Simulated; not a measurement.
# AlLiH (doublet): the correlation ladder at scale of all distances = 1.106, cc-pVDZ, part 2 of 2

Gaussian basis; cc-pVDZ, core rule «outside noble gas», up to 6 orbitals frozen. The steps go on from the part before.

**8. CCSDT(Q) on UHF**

File in.yaml:

```yaml
crystal:
  periodic: [false, false, false]
  atoms:
    - {symbol: Al, position_ang: [0.000000, -0.091993, 0.537955]}
    - {symbol: Li, position_ang: [0.000000, 0.196213, -2.363957]}
    - {symbol: H, position_ang: [0.000000, 1.111361, 1.878458]}
basis:
  gaussian: {orbitals: cc-pVDZ}
magnetization: {spin_polarized: true, initial_magnetization: 1}
correlation: {method: ccsdt_q, electrons: outside_noble_gas}
```

Run with:

```console
$ dft run in.yaml --threads 1 --pin off --events-out ev --progress --plain --max-ram 2393MiB
```

Standard output, shortened:

```text
Functional definition: HF
  name "HF"
  cite "Fock, Z. Phys. 61, 126 (1930) doi:10.1007/BF01340294"
  parent pbe
[...]
669 factors; integrals over basis functions are off by at most 2.0e-7 eV
[...]
mean field -6799.96510182 eV, -249.8941083099 hartree, gradient 9.7e-6 eV, S^2 0.816249; 20 other end points of the search recorded, 0 dependent functions left out
determinant -6799.96510182 eV, -249.8941083099 hartree, with singles and doubles -6802.12723481 eV, -249.9735652319 hartree
determinant -6799.34980729 eV, -249.8714966530 hartree, with singles and doubles -6801.57134965 eV, -249.9531368290 hartree
determinant -6799.32219828 eV, -249.8704820408 hartree, with singles and doubles -6801.58212481 eV, -249.9535328089 hartree
determinant -6798.91395091 eV, -249.8554792265 hartree, with singles and doubles -6800.99130317 eV, -249.9318205142 hartree
[...]
determinant -6796.69898848 eV, -249.7740808586 hartree, with singles and doubles -6798.46519620 eV, -249.8389877952 hartree
determinant -6799.96510182 eV, -249.8941083099 hartree, with singles and doubles -6802.12698911 eV, -249.9735562025 hartree
determinant -6799.32219828 eV, -249.8704820408 hartree, with singles and doubles -6801.58487610 eV, -249.9536339169 hartree
6 core orbitals not correlated: weight in the atoms' cores, before any rotation towards them, 1.000 or more for the frozen orbitals, at most 0.000 for the correlated occupied ones
reference -6799.96510182 eV, -249.8941083099 hartree; 3, 2 occupied and 28, 29 virtual orbitals, 669 factors
second order -1.51959859 eV of doubles, -0.00000000 eV of singles
cycle   1  -1.91200169 eV  change   -3.9e-1 eV  update   7.6e-2
[...]
cycle  22  -2.23763710 eV  change   -1.0e-7 eV  update   5.4e-7
perturbative correction -0.00176172 eV, -0.0000647420 hartree
Total energy: -6802.20450064 eV, -249.9764046987 hartree
```

It took 7 s on 1 thread of Intel Xeon at 2.60GHz, shared host.

From the report: ⟨S²⟩ of the determinant 0.816 (pure doublet: 0.75); correlation -2.2394 eV; T1 0.037; largest double amplitude 0.04.

**9. CASSCF and MRCISD+Q, 3 electrons in 3 orbitals**

in.yaml: that of step 8 with these lines changed.

```diff
@@ -8,3 +8,3 @@
   gaussian: {orbitals: cc-pVDZ}
-magnetization: {spin_polarized: true, initial_magnetization: 1}
-correlation: {method: ccsdt_q, electrons: outside_noble_gas}
+magnetization: {spin_polarized: false, initial_magnetization: 1}
+correlation: {method: fic_mrcisd_q, electrons: outside_noble_gas, active_space: {window: {electrons: 3, orbitals: 3}}}
```

The command is unchanged.

Standard output, shortened:

```text
Functional definition: HF
  name "HF"
  cite "Fock, Z. Phys. 61, 126 (1930) doi:10.1007/BF01340294"
  parent pbe
[...]
354 factors; integrals over basis functions are off by at most 1.2e-3 eV
[...]
mean field -6799.82024855 eV, -249.8887850506 hartree, gradient 5.0e-6 eV, S^2 0.750000; 12 other end points of the search recorded, 0 dependent functions left out
reference -6799.82024855 eV, -249.8887850506 hartree; 9, 8 occupied and 28, 29 virtual orbitals, 354 factors
state -6800.25988794 eV, -249.9049415003 hartree
contracted CI cycle   1: correlation 0.00000000 eV, 0.0000000000 hartree, residual 7.53e0 eV
contracted CI cycle   2: correlation -1.70594825 eV, -0.0626924419 hartree, residual 1.68e0 eV
contracted CI cycle   3: correlation -1.80956697 eV, -0.0665003597 hartree, residual 6.47e-1 eV
contracted CI cycle   4: correlation -1.82503631 eV, -0.0670688474 hartree, residual 2.80e-1 eV
[...]
contracted CI cycle   5: correlation -1.84379256 eV, -0.0677581270 hartree, residual 9.23e-2 eV
contracted CI cycle   6: correlation -1.84414159 eV, -0.0677709535 hartree, residual 4.46e-2 eV
contracted CI cycle   7: correlation -1.84421797 eV, -0.0677737603 hartree, residual 2.00e-2 eV
contracted CI cycle   8: correlation -1.84423469 eV, -0.0677743749 hartree, residual 1.00e-2 eV
contracted CI cycle   9: correlation -1.84423891 eV, -0.0677745300 hartree, residual 4.68e-3 eV
contracted CI cycle  10: correlation -1.84423986 eV, -0.0677745647 hartree, residual 2.29e-3 eV
contracted CI cycle  11: correlation -1.84424006 eV, -0.0677745722 hartree, residual 1.11e-3 eV
contracted CI cycle  12: correlation -1.84424011 eV, -0.0677745740 hartree, residual 5.12e-4 eV
state -6800.19739318 eV, -249.9026448599 hartree; corrected -6802.18893679 eV, -249.9758327379 hartree
state -6800.25988794 eV, -249.9049415003 hartree; corrected -6802.24532995 eV, -249.9779051482 hartree
Total energy: -6802.24532995 eV, -249.9779051482 hartree
```

It took 1.9 s on 1 thread of Intel Xeon at 2.60GHz, shared host.

From the report: 9 determinants; active occupations 1.97, 1.00, 0.03.

**10. CASSCF and NEVPT2, 3 electrons in 3 orbitals**

in.yaml: that of step 9 with these lines changed.

```diff
@@ -9,2 +9,2 @@
 magnetization: {spin_polarized: false, initial_magnetization: 1}
-correlation: {method: fic_mrcisd_q, electrons: outside_noble_gas, active_space: {window: {electrons: 3, orbitals: 3}}}
+correlation: {method: sc_nevpt2, electrons: outside_noble_gas, active_space: {window: {electrons: 3, orbitals: 3}}}
```

The command is unchanged.

Standard output, shortened:

```text
Functional definition: HF
  name "HF"
  cite "Fock, Z. Phys. 61, 126 (1930) doi:10.1007/BF01340294"
  parent pbe
[...]
354 factors; integrals over basis functions are off by at most 1.2e-3 eV
[...]
mean field -6799.82024855 eV, -249.8887850506 hartree, gradient 5.0e-6 eV, S^2 0.750000; 12 other end points of the search recorded, 0 dependent functions left out
reference -6799.82024855 eV, -249.8887850506 hartree; 9, 8 occupied and 28, 29 virtual orbitals, 354 factors
state -6800.25988794 eV, -249.9049415003 hartree
state -6800.25988794 eV, -249.9049415003 hartree; corrected -6801.56195319 eV, -249.9527915153 hartree
state -6800.19739318 eV, -249.9026448599 hartree
state -6800.19739318 eV, -249.9026448599 hartree; corrected -6801.47966142 eV, -249.9497673486 hartree
state -6800.25988794 eV, -249.9049415003 hartree; corrected -6801.56195319 eV, -249.9527915153 hartree
Total energy: -6801.56195319 eV, -249.9527915153 hartree
```

Run time: 1.5 s. Hardware: 1 thread of Intel Xeon at 2.60GHz, shared host.

From the report: 9 determinants; active occupations 1.97, 1.00, 0.03.

**11. Full CI**

in.yaml: that of step 10 with these lines changed.

```diff
@@ -9,2 +9,2 @@
 magnetization: {spin_polarized: false, initial_magnetization: 1}
-correlation: {method: sc_nevpt2, electrons: outside_noble_gas, active_space: {window: {electrons: 3, orbitals: 3}}}
+correlation: {method: fci, electrons: outside_noble_gas}
```

Same command.

Standard output, shortened:

```text
Functional definition: HF
  name "HF"
  cite "Fock, Z. Phys. 61, 126 (1930) doi:10.1007/BF01340294"
  parent pbe
[...]
669 factors; integrals over basis functions are off by at most 2.0e-7 eV
[...]
mean field -6799.82025693 eV, -249.8887853585 hartree, gradient 5.0e-6 eV, S^2 0.750000; 10 other end points of the search recorded, 0 dependent functions left out
[...]
determinant -6799.82025693 eV, -249.8887853585 hartree, with singles and doubles -6802.12947668 eV, -249.9736476190 hartree
determinant -6799.25993609 eV, -249.8681939475 hartree, with singles and doubles -6801.59382906 eV, -249.9539629320 hartree
determinant -6799.82025693 eV, -249.8887853585 hartree, with singles and doubles -6802.12073403 eV, -249.9733263326 hartree
determinant -6799.25993609 eV, -249.8681939475 hartree, with singles and doubles -6801.58327330 eV, -249.9535750151 hartree
6 core orbitals not correlated: weight in the atoms' cores, before any rotation towards them, 1.000 or more for the frozen orbitals, at most 0.000 for the correlated occupied ones
reference -6799.82025693 eV, -249.8887853585 hartree; 3, 2 occupied and 28, 29 virtual orbitals, 669 factors
state -6802.20485638 eV, -249.9764177720 hartree
Total energy: -6802.20485638 eV, -249.9764177720 hartree
```

It took 10 s on 1 thread of Intel Xeon at 2.60GHz, shared host.

From the report: 1,050,918 determinants, symmetry A'.

**12. Natural occupations**

Natural occupations of the FCI state about the gap (report; correlated orbitals 1 to 10): 1.942, 1.878, 0.978, 0.047, 0.045, 0.034, 0.016, 0.013, 0.011, 0.008. The count of effectively unpaired electrons, Σ n²(2 − n)², is 1.09; a single determinant of this spin has 1.

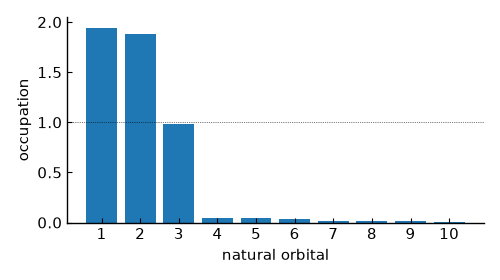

Natural occupations of the FCI state.

**13. The ladder**

The yardstick is full CI for this spin, exact in this basis with these frozen cores. Rows without a time are mean-field rows or come out of runs for another level: lower rungs of the coupled-cluster runs, CASSCF and MRCISD of the multireference runs, or the Hartree-Fock search. The times of RCCSD(T), UCCSD(T) include forces.

Differences are taken before rounding.

```
       method  energy from the lowest ROHF (meV)  from FCI (meV)    time
          ROHF                               0.0         +2384.6        
          UHF                            -144.8         +2239.8        
         RMP2                           -1699.4          +685.2        
         UMP2                           -1664.4          +720.2        
         CISD                           -2220.0          +164.6  0.75 s
        RCCSD                           -2300.5           +84.1        
        UCCSD                           -2306.7           +77.9        
     RCCSD(T)                           -2360.4           +24.2     3 s
     UCCSD(T)                           -2360.1           +24.5   2.7 s
      BCCD(T)                           -2360.2           +24.4   2.4 s
       RCCSDT                           -2382.2            +2.4        
       UCCSDT                           -2382.5            +2.1        
    RCCSDT(Q)                           -2384.0            +0.6     6 s
    UCCSDT(Q)                           -2384.3            +0.4     7 s
  CASSCF pair                            -439.6         +1945.0        
  NEVPT2 pair                           -1741.7          +642.9   1.5 s
  MRCISD pair                           -2268.1          +116.5        
MRCISD+Q pair                           -2425.1           -40.5   1.9 s
          FCI                           -2384.6               0    10 s
```

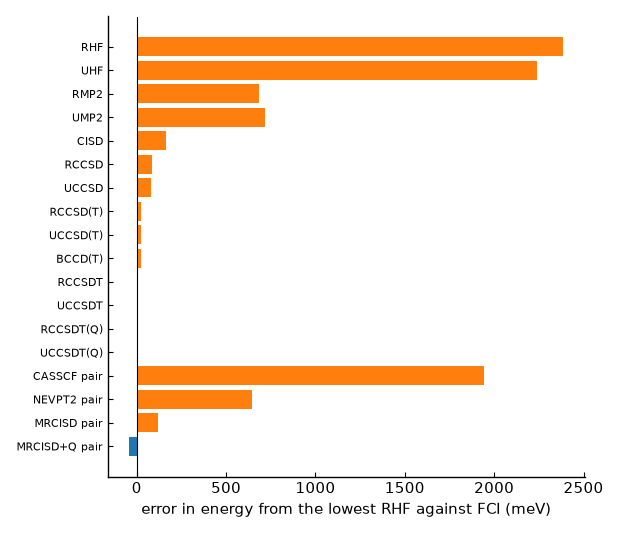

Deviations from FCI, method by method.

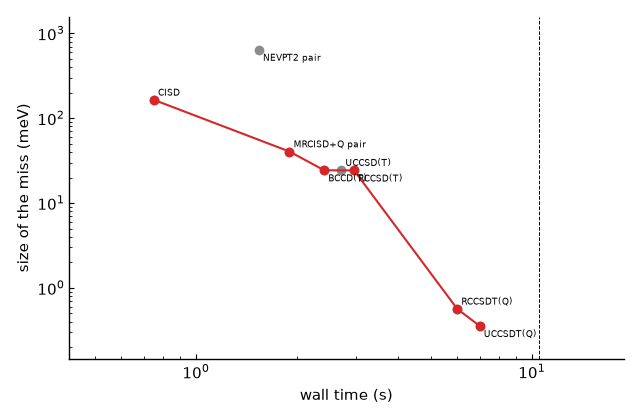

Miss against cost. Red marks the levels that no quicker level drawn beats (of those quicker than the yardstick), and the dashed line is the time of FCI. Times are from a shared host.

**14. Summary of results**

This closing draws on all 2 parts.

| quantity | value |
| --- | --- |
| FCI from the ROHF energy | -2.3846 eV |
| RMP2 from FCI | +685.2 meV |
| UMP2 from FCI | +720.2 meV |
| RCCSD from FCI | +84.1 meV |
| RCCSD(T) from FCI | +24.2 meV |
| UCCSD(T) from FCI | +24.5 meV |
| RCCSDT(Q) from FCI | +0.6 meV |
| UCCSDT(Q) from FCI | +0.4 meV |
| NEVPT2 pair from FCI | +642.9 meV |
| MRCISD+Q pair from FCI | -40.5 meV |
| levels within 1 kcal/mol (43 meV) | RCCSD(T), UCCSD(T), BCCD(T), RCCSDT, UCCSDT, RCCSDT(Q), UCCSDT(Q), MRCISD+Q pair |
| T1 diagnostic | 0.030 |
| effectively unpaired electrons | 1.09 |

What this shows: RCCSD(T) lands +24.2 meV from the yardstick (1.0 % of the correlation energy). MRCISD+Q pair falls below full CI: the +Q correction isn't variational, and the cores differ from full CI's. One determinant dominates. Of the multireference levels listed MRCISD+Q pair comes nearest in total energy (-40.5 meV), which doesn't show that its space is the better one. These misses are within one basis, not against nature; the frozen cores of restricted and unrestricted runs differ, which can shift their rows.

Levels on UHF freeze UHF's core orbitals, full CI those of ROHF, so the U rows can settle a little off it for that reason alone.

With open shells the CI space here admits some higher excitations, so it is larger than plain CISD.

For cost: UCCSDT(Q) gets within 0.4 meV in 7 s, where FCI took 10 s; the quickest level in the cost chart, CISD, takes 0.75 s and misses by 164.6 meV.
